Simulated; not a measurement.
# Band gap of WO3 (P4/nmm) from density functionals to GW, part 2 of 2

What gap does each level of theory give for WO3 (P4/nmm), and in what time?

Density functionals, hybrids and G0W0, plane waves, PAW. Known limits of the many-body steps: finite bands, screening cutoff and k mesh; no spin-orbit coupling in G0W0.

So far. Step 6 (G0W0@LDA, 4×4×4 mesh, 993 empty bands, screening to 250 …): Over 11 of 18 irreducible mesh points the G0W0 gap is 1.571 eV, from k = (0.000, 0.000, -0.500) to k = Γ. The LDA gap of this run on the mesh is 0.516 eV. The two states that bound the G0W0 gap lie that far apart at the start, so the correction of the gap is 1.571 − 0.516 = +1.055 eV.

The database entry behind the starting cell lists a temperature of 1200 K, so it need not match the best structure at ambient conditions.

In doubt: masses and optical values from hybrid runs of this build are listed as unsure (steps 7, 8), which bears on the screening that GW takes from such a start.

## Step 8: G0W0@PBE0, 4×4×4 mesh, 993 empty bands, screening to 250 eV

This step: G0W0 on PBE0, plane waves, PAW.

input.yaml reads:

```yaml
crystal:
  lattice:
    - [5.3031, 0.0, 0.0]
    - [0.0, 5.3031, 0.0]
    - [0.0, 0.0, 3.9348]
  atoms:
    - { symbol: W, position: [0.5, 0.0, 0.9336] }
    - { symbol: W, position: [0.0, 0.5, 0.0664] }
    - { symbol: O, position: [0.25, 0.75, 0.0] }
    - { symbol: O, position: [0.75, 0.75, 0.0] }
    - { symbol: O, position: [0.75, 0.25, 0.0] }
    - { symbol: O, position: [0.25, 0.25, 0.0] }
    - { symbol: O, position: [0.5, 0.0, 0.494] }
    - { symbol: O, position: [0.0, 0.5, 0.506] }
kpoints:
  mp_grid: { grid: [4, 4, 4] }
hamiltonian:
  xc: pbe0
scf:
  occupations: { method: fixed }
gw:
  n_empty_bands: 993
  ecut_chi: 250.0
  qp_bands: [v2, c2]
  qp_kpoints: band_edges
  screening: { model: contour_deformation }
```

The run is started by

```console
$ dft run input.yaml --threads 3 --pin off --max-ram 64512MiB --backend cuda --events-out ev --progress --plain --runs-dir out --devices 1 --max-vram 24GiB  # rebuilt from the run's record
```

Numbers of over 12 decimals in the logs are rounded to 6 here.

Output:

```text
GPUs: using 1 of 1 available (devices: 1).
[...]
GPU FFT provider: cuFFT
GPU libraries: cuBLAS 13.8.1, cuFFT 12.4.0, cuSOLVER 12.3.2
Crystal: 8 atoms, lattice volume = 110.658 Å³
Basis set: ecut = 420 eV, 2141 PW (Γ)
Bands: 40, of which v1, the nominal top of the filled ones, is band 32 counted from 1 (31 counted from 0)
Symmetry: 16 space group operations
[...]
k-points: 18 of 64
[...]
1    33      7.2440   -14.9747    -4.1534   -19.0865  0.8232     7.2025     7.2024  root
     1    34      9.6243   -16.0742    -4.1378   -20.3532  0.8023     9.7656     9.7653  root
[...]
17    31      4.3165   -26.3446     3.7540   -22.8458  0.7611     4.5709     4.5717  root
    17    32      4.3165   -26.3446     3.7540   -22.8458  0.7611     4.5709     4.5717  root
    17    33     10.8754   -16.8142    -4.4573   -21.4441  0.7867    11.0484    11.0480  root
    17    34     10.8754   -16.8142    -4.4573   -21.4441  0.7867    11.0484    11.0480  root
[key lines of the parts left out:]
Free energy (F): -24172.032163 eV
Fermi energy:    4.757122 eV
```

Elapsed: 4 min, on 1 × NVIDIA H100 80GB HBM3 (shared by 3 runs) with 3 threads of AMD EPYC 7R13 (Zen 3), shared host; peak memory 4.8 GiB.

This step gave:

| Quantity | Value |
| --- | --- |
| bands summed | 1025 |
| RPA ε∞ on this mesh (eigenvalues) | 3.463, 4.735, 4.735 |
| plane waves in the screening matrix | 979 |
| G0W0 gap over the corrected points | 2.092 eV |
| k of the valence top | 0, 0, -0.5 |
| k of the conduction bottom | 0, 0, 0 |
| starting gap on the mesh | 2.477 eV |
| Z at the valence top | 0.7581 |
| Z at the conduction bottom | 0.8232 |
| least direct G0W0 gap over the corrected points | 2.101 eV |

Over 10 of 18 irreducible mesh points the G0W0 gap is 2.092 eV, from k = (0.000, 0.000, -0.500) to k = Γ. The PBE0 gap of this run on the mesh is 2.477 eV. The two states that bound the G0W0 gap lie that far apart at the start, so the correction of the gap is 2.092 − 2.477 = −0.385 eV. G0W0@PBE0 against G0W0@HSE06 with 1025 bands: 2.092 − 1.872 = +0.220 eV, with the same mesh, files and cutoffs, and both edges at the same k points. The program's warnings for this run: coarse exchange mesh.

## Step 9: All levels together

Each gap is the least one over the points named; times are wall times on shared hosts, not benchmarks. A G0W0 time includes the run's own self-consistent start. Runs with listed points see these and the mesh alone, so an edge that moves elsewhere is missed. Rows marked * are further runs, not shown as steps, whose inputs differ from the G0W0 step on the same start in the columns given; solver thresholds can differ too. Symmetry makes (0.000, 0.000, 0.500) and (0.000, 0.000, -0.500) one point.

```
     level   mesh       files, cutoff  bands summed, screening                            points  gap (eV)             valence top  conduction bottom  least direct gap (eV)     time
       LDA  4×4×6  soft_2 PAW, 420 eV                        -                     mesh and path     0.517   (0.000, 0.000, 0.500)                  Γ                  0.524    5.8 s
   LDA+SOC  4×4×6  soft_2 PAW, 420 eV                        -            mesh and listed points     0.475   (0.000, 0.000, 0.500)                  Γ                  0.483    4.5 s
     HSE06  4×4×4  soft_2 PAW, 420 eV                        -            mesh and listed points     1.749   (0.000, 0.000, 0.500)                  Γ                  1.756     22 s
      PBE0  4×4×4  soft_2 PAW, 420 eV                        -            mesh and listed points     2.477   (0.000, 0.000, 0.500)                  Γ                  2.484     30 s
 G0W0@LDA*  4×4×4  soft_2 PAW, 420 eV               195, 75 eV  11 of 18 irreducible mesh points     1.479  (0.000, 0.000, -0.500)                  Γ                  1.488     11 s
 G0W0@LDA*  4×4×4  soft_2 PAW, 420 eV              493, 150 eV  11 of 18 irreducible mesh points     1.499  (0.000, 0.000, -0.500)                  Γ                  1.508     22 s
  G0W0@LDA  4×4×4  soft_2 PAW, 420 eV             1025, 250 eV  11 of 18 irreducible mesh points     1.571  (0.000, 0.000, -0.500)                  Γ                  1.579     86 s
 G0W0@LDA*  2×2×4  soft_2 PAW, 420 eV              493, 150 eV    7 of 9 irreducible mesh points     1.250  (0.000, 0.000, -0.500)                  Γ                  1.259    7.2 s
G0W0@HSE06  4×4×4  soft_2 PAW, 420 eV             1025, 250 eV  10 of 18 irreducible mesh points     1.872  (0.000, 0.000, -0.500)                  Γ                  1.881  4.4 min
 G0W0@PBE0  4×4×4  soft_2 PAW, 420 eV             1025, 250 eV  10 of 18 irreducible mesh points     2.092  (0.000, 0.000, -0.500)                  Γ                  2.101    4 min
```

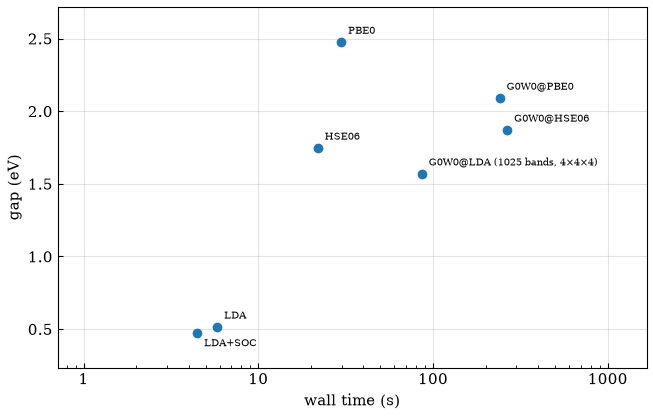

Gap against wall time for the runs shown as steps.

## Step 10: Outcome

| Quantity | Value |
| --- | --- |
| LDA, over mesh and path | 0.517 eV |
| LDA+SOC, over mesh and listed points | 0.475 eV |
| HSE06, over mesh and listed points | 1.749 eV |
| PBE0, over mesh and listed points | 2.477 eV |
| G0W0@LDA (1025 bands, 4×4×4), over 11 of 18 irreducible mesh points | 1.571 eV |
| G0W0@HSE06, over 10 of 18 irreducible mesh points | 1.872 eV |
| G0W0@PBE0, over 10 of 18 irreducible mesh points | 2.092 eV |
| known limits | finite bands, screening cutoff and k mesh; no spin-orbit coupling in G0W0 |

What this shows: The rows run from 0.475 eV (LDA+SOC) to 2.477 eV (PBE0). They differ in mesh, bands and screening cutoff of G0W0 and the points over which the gap was sought as well as in level, so only pairs that share these are like for like. LDA+SOC against LDA: 0.475 − 0.517 = −0.042 eV, with the same mesh, set of files (read in its fully relativistic form for the spin-orbit run) and cutoff, and both edges at the same k points. The spin-orbit run sees mesh and listed points alone, so its gap is an upper bound: the coupling can move an edge off these points, and the change over the zone, its sign included where it is small, is not known. PBE0 against HSE06: 2.477 − 1.749 = +0.728 eV, with the same mesh, files and cutoff, and both edges at the same k points. G0W0@HSE06 against G0W0@LDA with 1025 bands: 1.872 − 1.571 = +0.301 eV, with the same mesh, files and cutoffs, and both edges at the same k points. G0W0@PBE0 against G0W0@HSE06 with 1025 bands: 2.092 − 1.872 = +0.220 eV, with the same mesh, files and cutoffs, and both edges at the same k points. G0W0@LDA (1025 bands, 4×4×4) moves the gap of its own start on the mesh by 1.571 − 0.516 = +1.055 eV, between the same two levels. Both edges that LDA shows over mesh and path lie at k points where levels were corrected. Levels at other points were not corrected, so a lower G0W0 gap elsewhere in the zone is not ruled out. G0W0@HSE06 moves the gap of its own start on the mesh by 1.872 − 1.749 = +0.123 eV, between the same two levels. Both edges that HSE06 shows over mesh and listed points lie at k points where levels were corrected. Levels at other points were not corrected, so a lower G0W0 gap elsewhere in the zone is not ruled out. G0W0@PBE0 moves the gap of its own start on the mesh by 2.092 − 2.477 = −0.385 eV, between the same two levels. Both edges that PBE0 shows over mesh and listed points lie at k points where levels were corrected. Levels at other points were not corrected, so a lower G0W0 gap elsewhere in the zone is not ruled out. What spin-orbit coupling does to the G0W0 levels was not computed, so no sum with the G0W0 gap is formed. For G0W0@LDA: from 195 bands and 75 eV to 1025 bands and 250 eV the gap moves by 1.571 − 1.479 = +0.092 eV (rung by rung 1.479, 1.499, 1.571 eV); bands and screening cutoff rise together, so their parts are not told apart. A line in one over the bands through the two highest rungs gives 1.571 + (1.571 − 1.499) × 493 / (1025 − 493) = 1.638 eV, and through the pair below 1.499 + (1.499 − 1.479) × 195 / (493 − 195) = 1.512 eV. The two differ by 0.126 eV, not under the 0.030 eV asked, so the law does not hold well over these rungs and the limit is not known. The other G0W0 rows are shown at one basis each (1025 bands), so their distance from the limit is not known here. With the 2×2×4 mesh in place of the 4×4×4 mesh and all else as in the G0W0@LDA row with 493 bands, the gap differs by 1.250 − 1.499 = −0.249 eV, and that of the start by 0.377 − 0.516 = −0.139 eV. For G0W0@PBE0: the program's warnings for this run: coarse exchange mesh. The G0W0 runs are scalar-relativistic. G0W0@LDA runs of this series with other atomic data on the same mesh, not shown as steps, give 1.622 eV (hard PAW, 930 eV, 1518 bands, screening to 325 eV); where bands and cutoffs differ too, the part of the files is not isolated.

[Paths, hosts, dates, memory and timing lines, banners, echoed tables and standing remarks are left out of the program output.]

[Logs are printed without paths, hosts, clocks, repeated set-up lines and the standing remarks that a program may print on its own settings, such as how far it seeks lower states.]

[Runs of the session that timed out or met a known fault of the program may be left out.]

[Cells called generated may have been cut or substituted from an entry of the Crystallography Open Database or the Materials Project.]

[Hosts, paths, dates, database ids (printed as entryN), source tags and the programs' standing remarks are cut or masked in the printed files.]

[Where an RPA ε∞ is given, it is that of the G0W0 mesh and is not shown converged in it. Names of k-points follow the symmetry that the program found, which can be lower than the space group named. Band edges on a path are those of the sampled points; other points can move an edge, and change direct to indirect where valleys lie close.]

[Hybrid gaps are those of their k-mesh and are not shown converged in it.]
